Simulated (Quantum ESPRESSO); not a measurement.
# Structure of ZnSnP₂

ZnSnP₂ (space group I4̄2d, No. 122), a = 5.556 Å and c = 11.141 Å. This is the relaxed structure, by PBEsol with D3(BJ) dispersion in Quantum ESPRESSO.

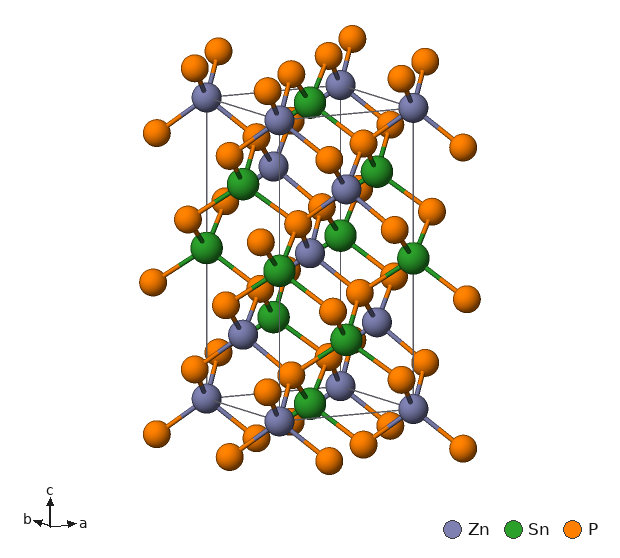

The frame is the conventional cell. Atoms beyond the cell are drawn where they complete the neighbours of those inside.

Each Zn has four P neighbours, 2.33 Å away, at the corners of a tetrahedron. Each Sn has four P neighbours, 2.49 Å away, at the corners of a tetrahedron. The ZnP₄ tetrahedra share corners with one another. The SnP₄ tetrahedra share corners with one another. Each P is bound to two Sn and two Zn. Taken together, the bonds run through the whole crystal in three dimensions.

The conventional cell holds 4 formula units in 343.9 Å³, which makes a density of 4.75 g/cm³. The structure is taken as given: this run doesn't tell whether it is the form that the compound takes at room conditions.

Measured cost: 15 min on 4 MPI ranks of Arm Neoverse V1, shared host (Quantum ESPRESSO's pw.x, cell relaxation, PBEsol+D3(BJ), ZnSnP2, 8 atoms, k-mesh 6×6×6, cutoff 612.3 eV).

[This study's Quantum ESPRESSO runs used version 7.5.]
